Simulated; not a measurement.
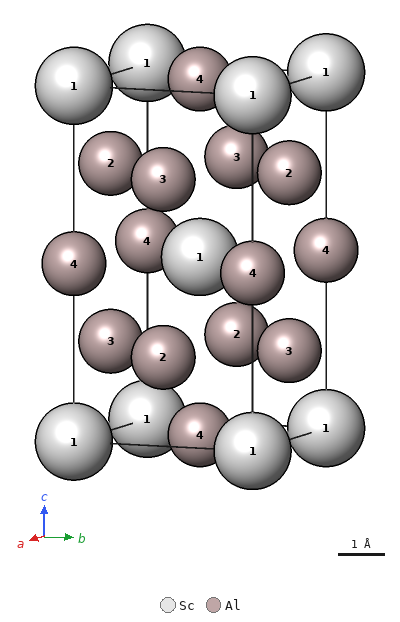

*The structure as given in the input (spheres-only view of the cell 2 times as large as that of the calculation, set on its symmetry axes, seen slightly off an axis; atoms are numbered from 1 in the order of the input).*

**Single-point calculation of ScAl3**

- system: ScAl3 (I4/mmm, 4 atoms in the cell)
- method: DFT r2SCAN, scalar-relativistic, plane waves, PAW, no spin polarisation

The structure derives from a Materials Project entry. It belongs to a series of runs on one base structure; here: ratio of the length along z to the lengths across it x 0.85, volume and fractional coordinates fixed. Figures and captions count atoms from 1; the log counts them from 0 in places.

### Input
```yaml
crystal:
  lattice:
    - [-2.1147402895, 2.1147402895, 3.9276277771]
    - [2.1147402895, -2.1147402895, 3.9276277771]
    - [2.1147402895, 2.1147402895, -3.9276277771]
  atoms:
    - { symbol: Sc, position: [0.0, 0.0, 0.0] }
    - { symbol: Al, position: [0.75, 0.25, 0.5] }
    - { symbol: Al, position: [0.25, 0.75, 0.5] }
    - { symbol: Al, position: [0.5, 0.5, 0.0] }
basis:
  ecutwfc: 500
kpoints:
  mp_grid: { grid: [18, 18, 18] }
hamiltonian:
  xc: r2scan
scf:
  occupations: { method: gaussian, width: 0.15 }
output:
  forces: true
  stress: true
  eigenvalues: true
  write_density: true
  write_potential: true
  elf: true
  volumetric_format: npy
```

Machine: 1 thread of Intel Xeon @ 2.50GHz (Skylake/Cascade Lake), 32 GiB of memory available, shared host.

Run as:
```bash
dft run input.yaml --threads 1 --pin off --max-ram 2560MiB --backend cpu --events-out ev --progress --plain --runs-dir out
```

### What the program printed
```
Engine: dft, x86_64-unknown-linux-gnu
Pseudopotentials: kind: paw
Pseudopotential: Sc, paw, valence charge 11, recommended cutoff 500 eV (meta_gga), Sc.paw
Pseudopotential: Al, paw, valence charge 3, recommended cutoff 500 eV (meta_gga), Al.paw
Functional definition: r2SCAN
  parameter k0 = 0.174
  parameter k1 = 0.065
  parameter a1 = 4.9479
  exchange = r2scan_x(k0 = k0, k1 = k1, a1 = a1)
  correlation = r2scan_c
Crystal: 4 atoms, lattice volume = 70.259 Å³
Basis set: ecut = 500 eV, 1759 PW (Γ), exchange–correlation on 160×160×160 points (64 copies of the dense FFT grid, shifted against one another)
Bands: 14, of which v1, the nominal top of the filled ones, is band 10 counted from 1 (9 counted from 0)
Symmetry: 16 space group operations
Space group: I4/mmm (ITA 139), of the structure as read, at distance tolerance 4.1e-5 Å
k-points: 480 of 5832
Non-local potential: Sc, projectors of the file, l = 0: 3, l = 1: 2, l = 2: 3, l = 3: 1
Non-local potential: Al, projectors of the file, l = 0: 2, l = 1: 2, l = 2: 1
PAW form: soft (Blöchl's): semilocal exchange-correlation on the pseudo side does not see the compensation charge
PAW frozen core: Sc, regenerated for the run's functional (the file was generated under x = pbe(κ = 0.804, μ = 0.2195149727645171), c = pbe(β = 0.06672455060314922))
PAW frozen core: Al, regenerated for the run's functional (the file was generated under x = pbe(κ = 0.804, μ = 0.2195149727645171), c = pbe(β = 0.06672455060314922))
PAW one-centre angular grid: Sc, 590 points (default); XC on 160 Gauss nodes
PAW one-centre angular grid: Al, 302 points (default); XC on 160 Gauss nodes
Initial density: superposition of atomic densities (neutral atoms: chi_scale 0, normalization atom), corrected by the library's trained network
Initial wavefunctions: pseudopotential atomic-orbital guess
Functional: x = r2scan, c = r2scan; τ floored in thin density (d = 2e-4 eV/Å³)
SCF iter   1: F=—  HF=-3762.886970 eV  |F-HF|=—  |Δ(HF+E_count)|=         —  Δρ=7.78e-3  dr2=5.14e-2  dr2_τ=1.83e-2  ethr=1.77e-3  ⟨swp⟩=5.4  Hψ=39902  notcnv=0
preconditioner: auto → Kerker (q_TF=auto, 2.213 Å⁻¹)  [metal: Δε(μ)=0.009 eV  Ē_g=5.656 eV  σ=0.150 eV  W_gap=0.03  n_scr=14 (ndim 8)  ℏωp=15.3 eV  f_vac=0.000  D(μ)=2.44/eV (n_scr^D=14)]
SCF iter   2: F=—  HF=-3762.939854 eV  |F-HF|=—  |Δ(HF+E_count)|=   5.29e-2  Δρ=3.15e-3  dr2=7.85e-3  dr2_τ=4.80e-4  ethr=2.57e-4  ⟨swp⟩=2.0  Hψ=16789  notcnv=0  defer=9
SCF iter   3: F=—  HF=-3762.939014 eV  |F-HF|=—  |Δ(HF+E_count)|=   8.40e-4  Δρ=1.38e-3  dr2=1.54e-3  dr2_τ=4.06e-5  ethr=3.92e-5  ⟨swp⟩=2.2  Hψ=9514  notcnv=0  defer=9
SCF iter   4: F=—  HF=-3762.938842 eV  |F-HF|=—  |Δ(HF+E_count)|=   1.72e-4  Δρ=2.48e-4  dr2=5.52e-5  dr2_τ=7.88e-7  ethr=7.72e-6  ⟨swp⟩=2.0  Hψ=10151  notcnv=0  defer=9
SCF iter   5: F=—  HF=-3762.938833 eV  |F-HF|=—  |Δ(HF+E_count)|=   8.10e-6  Δρ=4.60e-5  dr2=1.30e-6  dr2_τ=6.11e-8  ethr=2.76e-7  ⟨swp⟩=2.5  Hψ=10439  notcnv=0  defer=9
SCF iter   6: F=-3762.938834 eV  HF=-3762.938834 eV  |F-HF|=1.73e-8  |Δ(HF+E_count)|=   3.84e-7  Δρ=9.42e-6  dr2=9.21e-8  dr2_τ=8.16e-10  ethr=5.00e-10  ⟨swp⟩=8.8  Hψ=46280  notcnv=0
SCF 1 converged in 6 iterations: F = -3762.938834 eV  dr2 = 9.21e-8
  greatest PAW one-centre occupation: 0.998 electrons in one spin orbital (limit 2), on the Sc atom at site 0 (counted from 0), in its partial waves of l = 1
SCF converged after 6 iterations
Free energy (F): -3762.938834 eV
Harris-Foulkes:  -3762.938834 eV  (|F-HF|=1.73e-8)
Internal energy: -3762.910890 eV  (E = F + TS)
E sigma→0 (E₀):  -3762.924862 eV
Entropy (-TS):   -0.027944 eV (-6.986 meV/atom)
Fermi energy:    8.931199 eV
--- Per-component energies (eV) ---
  E_band       = -145.064378
  E_kinetic    = 332.165677
  E_local      = -1002.589781  (includes V_loc(G=0)·N_el)
  E_nonlocal   = 111.534357
  E_hartree    = 384.803969
  E_xc         = -211.133935
  E_vxc        = -235.994042  (∫ρ·V_xc dr)
  E_paw        = -2383.968309  (= ΣΔE_a)
  E_vpaw       = -132.650006  (= ΣTr[D̂ρ^β])
  E_aug_tail   = 0.000002  (compensation charges beyond the density's cutoff)
  E_vtau       = 12.868479  (kinetic-family band-sum trace: ∫τ·v_τ [+ j·A + Jᵃ·Aᵃ] dr)
  E_ewald      = -993.304055
  E_core_change = -0.418816  (= ΣΔE_core)
  E_smearing   = -0.027944  (= −TS)
  E_closure    = 0.000000  (closes the sum)
  Σ components = -3762.938834   (vs F -3762.938834, Δ=0.00e0)
--- Forces (eV/Å), atoms counted from 1 ---
  atom   1  Sc    -0.00000000     0.00000000     0.00000000
  atom   2  Al    -0.00000000    -0.00000000     0.00000000
  atom   3  Al     0.00000000    -0.00000000     0.00000000
  atom   4  Al    -0.00000000     0.00000000     0.00000000
  max |Σ_I F_I| component: 1.91e-17 eV/Å
--- Stress (GPa, compression-positive) ---
       -4.743989       0.000000      -0.000000
        0.000000      -4.743989       0.000000
        0.000000       0.000000       9.327734
  P = ⅓ Tr σ = -0.0534 GPa (-0.534 kbar)
--- Band table (eV; the first three rows and the last of 480) ---
  k-point 0: bands = ["-42.3691", "-20.0905", "-20.0700", "-20.0700", "-1.4942", "7.0132", "7.0132", "7.2737", "7.4268", "7.4444", "9.6089", "9.6089", "9.7704", "10.1489"]
  k-point 1: bands = ["-42.3690", "-20.0905", "-20.0708", "-20.0706", "-1.4377", "6.7141", "6.7893", "7.1585", "7.4823", "7.7453", "9.1158", "9.7769", "10.0711", "10.4351"]
  k-point 2: bands = ["-42.3689", "-20.0906", "-20.0730", "-20.0722", "-1.2693", "6.3015", "6.3119", "6.8919", "7.5763", "8.1895", "8.3430", "10.1874", "10.6872", "10.7794"]
  k-point 479: bands = ["-42.3688", "-20.1016", "-20.0720", "-20.0720", "0.7321", "1.3780", "5.9015", "6.6541", "6.6541", "8.6148", "10.1986", "10.1986", "10.6291", "12.6473"]
```

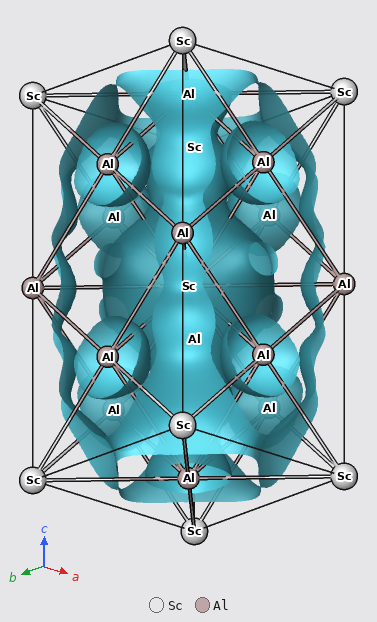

*Isosurface of the electron localisation function at 0.5 (cyan), seen at an oblique angle. Only the valence region is drawn (cores and ρ < 0.01 e/Å³ removed). Sticks mark near contacts. The outline is the cell set on symmetry axes.*

Values along the shortest contacts: Sc–Al (2.89 Å): the ELF is about 0.35 at the midpoint; no localised pair between them. Al–Al (2.89 Å): the ELF peaks at about 0.65 between the atoms. Core electrons are frozen (PAW), so the fields are smoothed inside the atomic spheres.

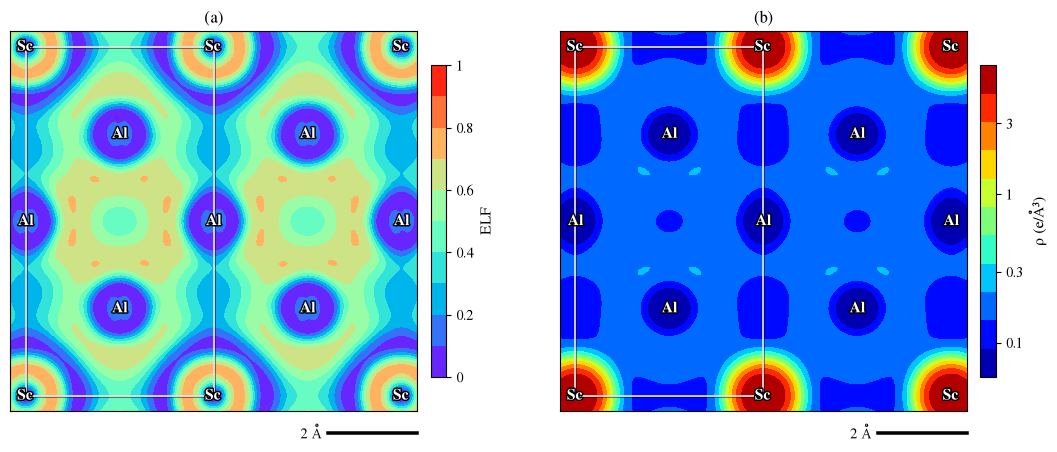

*(a) electron localisation function; (b) valence charge density (pseudo) on the (100) plane of the conventional cell.*

Atoms in the plane: Sc and Al. Sc–Al (2.89 Å): ρ at the midpoint is about 0.17 e/Å³; the ELF is about 0.35 at the midpoint; no shared electron pair. Al–Al (2.89 Å): the density is about 0.2 e/Å³ at the midpoint; the ELF peaks at about 0.65 between the atoms. Away from the nuclei the density in this plane falls to 0.11 e/Å³ at its lowest. The strong features right at Sc lie inside the PAW spheres (semicore, d or f shells) and say nothing about bonding.

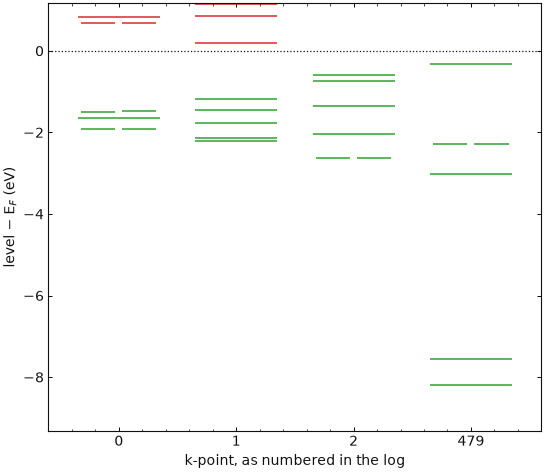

*Kohn–Sham levels near the Fermi level (dotted) at the few k-points that the log prints; levels within 0.02 eV of each other stand side by side.*

The system is metallic on the full mesh.

### Key numbers

- outcome: converged
- space group (tolerance 0.01 Å): I4/mmm (139)
- electrons treated: 20
- free energy: −3762.9388 eV
- Fermi energy: 8.931 eV
- gap on the k-point mesh: none (metallic)
- pressure: −0.05 GPa
- largest force (length of the vector): under 0.001 eV/Å
- wall time: 79 s
- peak memory: 1.1 GiB
